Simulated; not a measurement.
C₄H₃BrS: molecular dynamics (part 1 of 3)

System: C₄H₃BrS, SMILES Brc1cccs1.
Method: RKS BLYP-d3bjatm/6-31G*.

The geometry comes from this level: PBE0-D4/def2-TZVP. Figures and captions count atoms from 1; the log counts them from 0 in places.

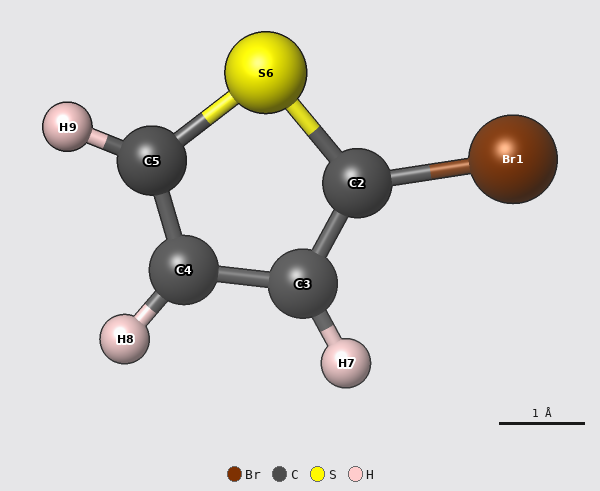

Figure 1. The starting structure (ball-and-stick view, seen on its broad side; atoms are numbered from 1 in the order of the input).

Key numbers

| quantity | value |
| --- | --- |
| outcome | finished |
| mean temperature over the second half | 259 K |
| trajectory | 50 steps, 50 fs |
| ensemble | nvt_langevin |
| temperature in the input | 500 K |
| time step | 1 fs |
| potential energy (last step) | −85068.3526 eV |
| mean-field energy (last step) | −85067.6986 eV |
| dispersion energy (last step) | −0.6540 eV |
| SCF solution under orbital rotations (last step) | stable |
| largest force (length of the vector) (last step) | 2.763 eV/Å |
| dipole moment (last step) | 1.56 D |
| hardware | 4 threads of Arm Neoverse V1, 23 GiB of memory available, shared host |
| wall time | 88 s (CPU time 5.5 min) |
| peak memory | 0.18 GiB |

Remarks

So short a trajectory is not equilibrated. The logged temperature at the start can lie below the typed one, since it is counted over all degrees of freedom. The temperature stays far from the 500 K of the thermostat over the second half: the run isn't equilibrated.

Input file
```yaml
crystal:
  periodic: [false, false, false]
  atoms:
    - {symbol: Br, position_ang: [1.309851, -0.150927, -2.822107]}
    - {symbol: C, position_ang: [0.442439, 0.025528, -1.182036]}
    - {symbol: C, position_ang: [0.752182, -0.610603, -0.018018]}
    - {symbol: C, position_ang: [-0.122395, -0.234803, 1.031383]}
    - {symbol: C, position_ang: [-1.063863, 0.668370, 0.638811]}
    - {symbol: S, position_ang: [-0.898748, 1.073238, -1.011824]}
    - {symbol: H, position_ang: [1.567929, -1.313209, 0.077534]}
    - {symbol: H, position_ang: [-0.052383, -0.622470, 2.038918]}
    - {symbol: H, position_ang: [-1.846412, 1.118575, 1.230240]}
basis:
  gaussian: {orbitals: "6-31G*"}
hamiltonian: {xc: {name: BLYP}, dispersion: d3bjatm}
md: {timestep: 1 fs, n_steps: 50, ensemble: nvt_langevin, temperature: 500, initial_velocities: maxwell_boltzmann, friction: 0.01, seed: 924}
```

Run as:
```bash
dft run in.yaml --threads 4 --pin off --events-out ev --progress --plain --max-ram 10444MiB
```

What the program printed
```
Functional definition: BLYP
  name "BLYP"
  cite "Becke, Phys. Rev. A 38, 3098 (1988) doi:10.1103/PhysRevA.38.3098"
  cite "Lee, Yang & Parr, Phys. Rev. B 37, 785 (1988) doi:10.1103/PhysRevB.37.785"
  parameter beta = 0.0042
  parameter a = 0.04918
  parameter b = 0.132
  parameter c = 0.2533
  parameter d = 0.349
  exchange = b88_x(beta = beta)
  correlation = lyp_c(a = a, b = b, c = c, d = d)
1344 factors; their error is unknown
mean field evaluation 1: about -85055.7516 eV, gradient 7.0e1 eV
mean field evaluation 2: about -85013.4961 eV, gradient 1.4e2 eV
mean field evaluation 4: about -85066.6734 eV, gradient 2.3e1 eV
mean field evaluation 8: about -85068.0264 eV, gradient 1.2e-1 eV
mean field evaluation 16: about -85067.9359 eV, gradient 8.2e-4 eV
mean field -85067.93588683 eV, -3126.1889827229 hartree, gradient 5.1e-5 eV, S^2 0.000000; 0 other end points of the search recorded, 0 dependent functions left out
the calculation of the forces begins
reference -85067.93619812 eV, -3126.1889941627 hartree; 39, 39 occupied and 81, 81 virtual orbitals, 1344 factors
md step     0: t =     0.00 fs  T =   444.4 K  F+E_penalty+E_count = -85068.59580283 eV  E_kin = 0.517040 eV  (33 SCF iters)
these checks for a lower state are left out or cut short: starts, cluster_reference, orbital_swaps, neighbouring_geometries, increment
1344 factors; their error is unknown
mean field -85067.92229445 eV, -3126.1884832124 hartree, gradient 1.8e-5 eV, S^2 0.000000; 0 other end points of the search recorded, 0 dependent functions left out
the calculation of the forces begins
reference -85067.92260580 eV, -3126.1884946544 hartree; 39, 39 occupied and 81, 81 virtual orbitals, 1344 factors
md step     1: t =     1.00 fs  T =   435.1 K  F+E_penalty+E_count = -85068.58260818 eV  E_kin = 0.506199 eV  (34 SCF iters, 3 dispersion substeps)
[... from here on the SCF iterations and repeated set-up lines of each step are left out, up to the last step ...]
md step     2: t =     2.00 fs  T =   431.0 K  F+E_penalty+E_count = -85068.54477227 eV  E_kin = 0.501389 eV  (34 SCF iters, 3 dispersion substeps)
md step     3: t =     3.00 fs  T =   363.6 K  F+E_penalty+E_count = -85068.50675375 eV  E_kin = 0.422970 eV  (34 SCF iters, 3 dispersion substeps)
md step     4: t =     4.00 fs  T =   292.6 K  F+E_penalty+E_count = -85068.46744801 eV  E_kin = 0.340424 eV  (34 SCF iters, 3 dispersion substeps)
md step     5: t =     5.00 fs  T =   283.7 K  F+E_penalty+E_count = -85068.42896204 eV  E_kin = 0.329994 eV  (34 SCF iters, 3 dispersion substeps)
md step     6: t =     6.00 fs  T =   263.8 K  F+E_penalty+E_count = -85068.40308962 eV  E_kin = 0.306877 eV  (33 SCF iters, 3 dispersion substeps)
md step     7: t =     7.00 fs  T =   234.5 K  F+E_penalty+E_count = -85068.38790593 eV  E_kin = 0.272824 eV  (34 SCF iters, 3 dispersion substeps)
md step     8: t =     8.00 fs  T =   193.1 K  F+E_penalty+E_count = -85068.37657456 eV  E_kin = 0.224613 eV  (34 SCF iters, 3 dispersion substeps)
md step     9: t =     9.00 fs  T =   204.8 K  F+E_penalty+E_count = -85068.36945281 eV  E_kin = 0.238195 eV  (34 SCF iters, 3 dispersion substeps)
md step    10: t =    10.00 fs  T =   211.8 K  F+E_penalty+E_count = -85068.37029311 eV  E_kin = 0.246450 eV  (34 SCF iters, 3 dispersion substeps)
md step    11: t =    11.00 fs  T =   180.3 K  F+E_penalty+E_count = -85068.37233498 eV  E_kin = 0.209765 eV  (34 SCF iters, 3 dispersion substeps)
md step    12: t =    12.00 fs  T =   213.2 K  F+E_penalty+E_count = -85068.37765756 eV  E_kin = 0.248077 eV  (33 SCF iters, 3 dispersion substeps)
md step    13: t =    13.00 fs  T =   218.5 K  F+E_penalty+E_count = -85068.38520433 eV  E_kin = 0.254202 eV  (35 SCF iters, 3 dispersion substeps)
md step    14: t =    14.00 fs  T =   230.6 K  F+E_penalty+E_count = -85068.40119099 eV  E_kin = 0.268285 eV  (36 SCF iters, 3 dispersion substeps)
md step    15: t =    15.00 fs  T =   278.8 K  F+E_penalty+E_count = -85068.42383578 eV  E_kin = 0.324352 eV  (36 SCF iters, 3 dispersion substeps)
md step    16: t =    16.00 fs  T =   300.5 K  F+E_penalty+E_count = -85068.44818033 eV  E_kin = 0.349609 eV  (36 SCF iters, 3 dispersion substeps)
md step    17: t =    17.00 fs  T =   339.3 K  F+E_penalty+E_count = -85068.46083183 eV  E_kin = 0.394692 eV  (35 SCF iters, 3 dispersion substeps)
md step    18: t =    18.00 fs  T =   313.5 K  F+E_penalty+E_count = -85068.45439660 eV  E_kin = 0.364748 eV  (35 SCF iters, 3 dispersion substeps)
md step    19: t =    19.00 fs  T =   302.1 K  F+E_penalty+E_count = -85068.45390523 eV  E_kin = 0.351498 eV  (56 SCF iters, 3 dispersion substeps)
md step    20: t =    20.00 fs  T =   323.8 K  F+E_penalty+E_count = -85068.46283034 eV  E_kin = 0.376678 eV  (35 SCF iters, 3 dispersion substeps)
md step    21: t =    21.00 fs  T =   331.3 K  F+E_penalty+E_count = -85068.47130086 eV  E_kin = 0.385422 eV  (34 SCF iters, 3 dispersion substeps)
md step    22: t =    22.00 fs  T =   327.3 K  F+E_penalty+E_count = -85068.47615298 eV  E_kin = 0.380761 eV  (35 SCF iters, 3 dispersion substeps)
md step    23: t =    23.00 fs  T =   305.6 K  F+E_penalty+E_count = -85068.46714606 eV  E_kin = 0.355460 eV  (35 SCF iters, 3 dispersion substeps)
md step    24: t =    24.00 fs  T =   268.8 K  F+E_penalty+E_count = -85068.44455452 eV  E_kin = 0.312684 eV  (35 SCF iters, 3 dispersion substeps)
md step    25: t =    25.00 fs  T =   232.8 K  F+E_penalty+E_count = -85068.42177637 eV  E_kin = 0.270866 eV  (35 SCF iters, 3 dispersion substeps)
md step    26: t =    26.00 fs  T =   212.0 K  F+E_penalty+E_count = -85068.41586008 eV  E_kin = 0.246659 eV  (35 SCF iters, 3 dispersion substeps)
md step    27: t =    27.00 fs  T =   206.4 K  F+E_penalty+E_count = -85068.42583361 eV  E_kin = 0.240112 eV  (34 SCF iters, 3 dispersion substeps)
md step    28: t =    28.00 fs  T =   236.9 K  F+E_penalty+E_count = -85068.43385461 eV  E_kin = 0.275561 eV  (35 SCF iters, 3 dispersion substeps)
md step    29: t =    29.00 fs  T =   240.7 K  F+E_penalty+E_count = -85068.42383853 eV  E_kin = 0.280061 eV  (35 SCF iters, 3 dispersion substeps)
md step    30: t =    30.00 fs  T =   183.4 K  F+E_penalty+E_count = -85068.41158074 eV  E_kin = 0.213412 eV  (35 SCF iters, 3 dispersion substeps)
md step    31: t =    31.00 fs  T =   161.0 K  F+E_penalty+E_count = -85068.41602968 eV  E_kin = 0.187317 eV  (35 SCF iters, 3 dispersion substeps)
md step    32: t =    32.00 fs  T =   180.1 K  F+E_penalty+E_count = -85068.42555186 eV  E_kin = 0.209525 eV  (35 SCF iters, 3 dispersion substeps)
md step    33: t =    33.00 fs  T =   169.7 K  F+E_penalty+E_count = -85068.43257442 eV  E_kin = 0.197441 eV  (35 SCF iters, 3 dispersion substeps)
md step    34: t =    34.00 fs  T =   187.4 K  F+E_penalty+E_count = -85068.44660689 eV  E_kin = 0.218006 eV  (35 SCF iters, 3 dispersion substeps)
md step    35: t =    35.00 fs  T =   225.2 K  F+E_penalty+E_count = -85068.46587921 eV  E_kin = 0.261994 eV  (35 SCF iters, 3 dispersion substeps)
md step    36: t =    36.00 fs  T =   246.1 K  F+E_penalty+E_count = -85068.48398003 eV  E_kin = 0.286314 eV  (35 SCF iters, 3 dispersion substeps)
md step    37: t =    37.00 fs  T =   282.3 K  F+E_penalty+E_count = -85068.50140324 eV  E_kin = 0.328365 eV  (35 SCF iters, 3 dispersion substeps)
md step    38: t =    38.00 fs  T =   361.9 K  F+E_penalty+E_count = -85068.51865359 eV  E_kin = 0.421063 eV  (35 SCF iters, 3 dispersion substeps)
md step    39: t =    39.00 fs  T =   390.2 K  F+E_penalty+E_count = -85068.52635568 eV  E_kin = 0.453879 eV  (35 SCF iters, 3 dispersion substeps)
md step    40: t =    40.00 fs  T =   395.9 K  F+E_penalty+E_count = -85068.52613671 eV  E_kin = 0.460555 eV  (35 SCF iters, 3 dispersion substeps)
md step    41: t =    41.00 fs  T =   423.1 K  F+E_penalty+E_count = -85068.51801519 eV  E_kin = 0.492253 eV  (35 SCF iters, 3 dispersion substeps)
md step    42: t =    42.00 fs  T =   419.9 K  F+E_penalty+E_count = -85068.49954070 eV  E_kin = 0.488494 eV  (34 SCF iters, 3 dispersion substeps)
md step    43: t =    43.00 fs  T =   370.2 K  F+E_penalty+E_count = -85068.47204402 eV  E_kin = 0.430631 eV  (35 SCF iters, 3 dispersion substeps)
md step    44: t =    44.00 fs  T =   324.3 K  F+E_penalty+E_count = -85068.44012777 eV  E_kin = 0.377215 eV  (33 SCF iters, 3 dispersion substeps)
md step    45: t =    45.00 fs  T =   251.8 K  F+E_penalty+E_count = -85068.40846526 eV  E_kin = 0.292960 eV  (34 SCF iters, 3 dispersion substeps)
md step    46: t =    46.00 fs  T =   202.9 K  F+E_penalty+E_count = -85068.38130055 eV  E_kin = 0.236033 eV  (35 SCF iters, 3 dispersion substeps)
md step    47: t =    47.00 fs  T =   201.0 K  F+E_penalty+E_count = -85068.36143729 eV  E_kin = 0.233865 eV  (35 SCF iters, 3 dispersion substeps)
md step    48: t =    48.00 fs  T =   196.4 K  F+E_penalty+E_count = -85068.34576791 eV  E_kin = 0.228531 eV  (35 SCF iters, 3 dispersion substeps)
md step    49: t =    49.00 fs  T =   210.5 K  F+E_penalty+E_count = -85068.33997360 eV  E_kin = 0.244878 eV  (33 SCF iters, 3 dispersion substeps)
these checks for a lower state are left out or cut short: starts, cluster_reference, orbital_swaps, neighbouring_geometries, increment
1344 factors; their error is unknown
mean field -85067.69827758 eV, -3126.1802507442 hartree, gradient 2.4e-5 eV, S^2 0.000000; 0 other end points of the search recorded, 0 dependent functions left out
the calculation of the forces begins
reference -85067.69859325 eV, -3126.1802623449 hartree; 39, 39 occupied and 81, 81 virtual orbitals, 1344 factors
1344 factors; their error is unknown
mean field evaluation 416: about -85067.7877 eV, gradient 1.5e-1 eV
mean field -85067.69827758 eV, -3126.1802507442 hartree, gradient 2.4e-5 eV, S^2 0.000000; 1 other end points of the search recorded, 0 dependent functions left out
the calculation of the forces begins
reference -85067.69859325 eV, -3126.1802623449 hartree; 39, 39 occupied and 81, 81 virtual orbitals, 1344 factors
md step    50: t =    50.00 fs  T =   216.3 K  F+E_penalty+E_count = -85068.35228315 eV  E_kin = 0.251584 eV  (55 SCF iters, 3 dispersion substeps)
```

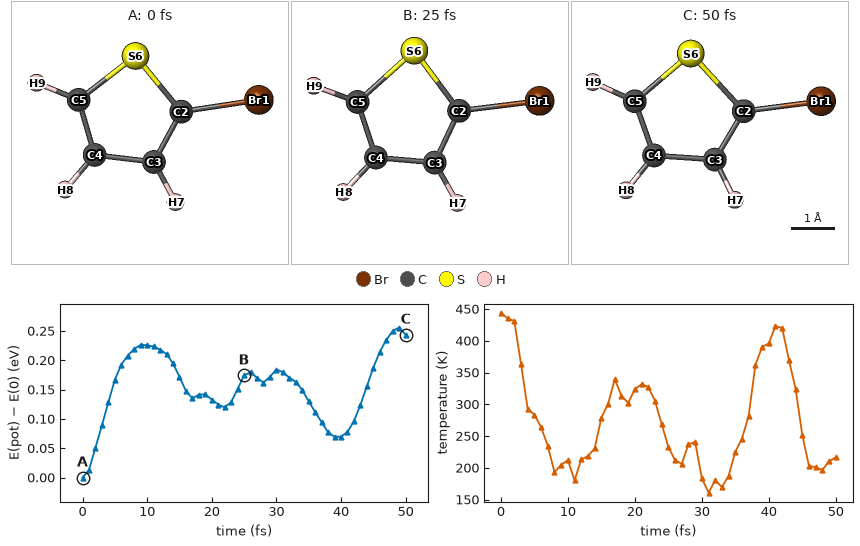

Figure 2. Frames of the molecular dynamics (ball-and-stick, seen at a tilt) above the curves, on which the letters mark them. The trajectory kept here has 51 frames over 50 fs. The temperature starts at 444 K, ranges from 161 to 444 K and averages 259 K over the second half. The potential energy ends 0.244 eV above its first value. After an unweighted best fit of the last frame on the first, the root-mean-square displacement is 0.10 Å.

```
Total energy: -85068.35259882 eV, -3126.2042966062 hartree
Atom 0 at     1.351448    -0.136812    -2.856165 Å, force     0.210244     0.015654    -0.733562 eV/Å
Atom 1 at     0.499293     0.003333    -1.212401 Å, force    -2.143770     1.731535     0.202872 eV/Å
Atom 2 at     0.896482    -0.483548    -0.030781 Å, force     1.188442    -0.250873     2.047479 eV/Å
Atom 3 at     0.115839    -0.104546     1.125812 Å, force    -0.212862     0.086612    -0.704215 eV/Å
Atom 4 at    -0.962693     0.674243     0.821285 Å, force    -0.299934     0.688954    -0.615283 eV/Å
Atom 5 at    -0.974925     1.094133    -0.877376 Å, force     0.371883    -0.768743    -1.165427 eV/Å
Atom 6 at     1.886990    -0.895730     0.112133 Å, force     0.186670    -0.661140    -0.099771 eV/Å
Atom 7 at     0.375393    -0.317563     2.135009 Å, force     0.327256    -0.572797     0.876068 eV/Å
Atom 8 at    -1.761846     1.138323     1.412668 Å, force     0.372071    -0.269201     0.191838 eV/Å
Dipole moment:     0.019776     0.008489     0.323183 e Å
```

Trajectory as extended XYZ (Å, eV, eV/Å), 51 frames, from step=0 to step=50
```
9
Properties=species:S:1:pos:R:3:forces:R:3 step=0 time_fs=0.0 energy=-85068.59580 temperature=444.4
Br    1.3099   -0.1509   -2.8221    0.4883  -0.1076  -0.8980
C     0.4424    0.0255   -1.1820    0.2856  -0.1600  -0.2286
C     0.7522   -0.6106   -0.0180    0.4906  -0.5211   0.3572
C    -0.1224   -0.2348    1.0314    0.2183  -0.3756   0.5980
C    -1.0639    0.6684    0.6388   -0.5912   0.2676   0.6688
S    -0.8987    1.0732   -1.0118   -0.9263   1.1015  -1.0359
H     1.5679   -1.3132    0.0775    0.2468  -0.2153   0.0381
H    -0.0524   -0.6225    2.0389    0.0300  -0.1286   0.3173
H    -1.8464    1.1186    1.2302   -0.2422   0.1392   0.1831
9
Properties=species:S:1:pos:R:3:forces:R:3 step=1 time_fs=1.0 energy=-85068.58261 temperature=435.1
Br    1.3080   -0.1498   -2.8212    0.5104  -0.0988  -1.0065
C     0.4413    0.0239   -1.1839    0.2003  -0.0506  -0.4437
C     0.7598   -0.6146   -0.0331   -0.1164  -0.2465   1.1232
C    -0.1175   -0.2364    1.0365    0.4536  -0.3656   0.4978
C    -1.0614    0.6745    0.6397   -0.1489  -0.2110   0.9002
S    -0.9010    1.0696   -1.0113   -0.9898   1.1451  -1.0640
H     1.5709   -1.3065    0.0574    0.5473  -0.4721   0.0751
H    -0.0117   -0.6014    2.0677   -0.0887   0.0311  -0.2544
H    -1.8315    1.1114    1.2505   -0.3678   0.2683   0.1723
9
Properties=species:S:1:pos:R:3:forces:R:3 step=2 time_fs=2.0 energy=-85068.54477 temperature=431.0
Br    1.3062   -0.1489   -2.8204    0.5326  -0.0902  -1.1160
C     0.4408    0.0227   -1.1857    0.1054   0.0527  -0.6259
C     0.7671   -0.6183   -0.0473   -0.4525  -0.1732   1.8227
C    -0.1133   -0.2380    1.0419    0.7061  -0.3132   0.3542
C    -1.0591    0.6804    0.6418    0.2100  -0.6032   1.0900
S    -0.9036    1.0656   -1.0108   -1.0470   1.1808  -1.0713
H     1.5794   -1.3059    0.0362    0.6126  -0.5268   0.0971
H     0.0310   -0.5766    2.0927   -0.2263   0.1165  -0.6925
H    -1.8173    1.1089    1.2700   -0.4408   0.3565   0.1418
9
Properties=species:S:1:pos:R:3:forces:R:3 step=3 time_fs=3.0 energy=-85068.50675 temperature=363.6
Br    1.3046   -0.1482   -2.8197    0.5548  -0.0834  -1.2166
C     0.4417    0.0218   -1.1871   -0.0193   0.1757  -0.8026
C     0.7735   -0.6211   -0.0595   -0.3297  -0.4412   2.4564
C    -0.1084   -0.2399    1.0481    0.8593  -0.1454   0.0780
C    -1.0570    0.6853    0.6452    0.3968  -0.8574   1.3289
S    -0.9064    1.0617   -1.0105   -1.0841   1.1883  -1.0390
H     1.5979   -1.3118    0.0160    0.3015  -0.2706   0.0919
H     0.0717   -0.5474    2.1100   -0.3351   0.0993  -0.8896
H    -1.8076    1.1124    1.2910   -0.3442   0.3348  -0.0075
9
Properties=species:S:1:pos:R:3:forces:R:3 step=4 time_fs=4.0 energy=-85068.46745 temperature=292.6
Br    1.3033   -0.1476   -2.8192    0.5802  -0.0774  -1.3153
C     0.4425    0.0215   -1.1893   -0.1157   0.2366  -0.8594
C     0.7786   -0.6240   -0.0693   -0.0388  -0.7566   2.8945
C    -0.1029   -0.2418    1.0544    0.9410   0.0583  -0.2984
C    -1.0546    0.6892    0.6490    0.3891  -0.9595   1.6414
S    -0.9090    1.0586   -1.0106   -1.1145   1.1772  -0.9710
H     1.6219   -1.3183   -0.0011   -0.1428   0.0796   0.0800
H     0.1095   -0.5195    2.1184   -0.4129   0.0317  -0.8868
H    -1.8040    1.1189    1.3131   -0.0856   0.2101  -0.2851
```
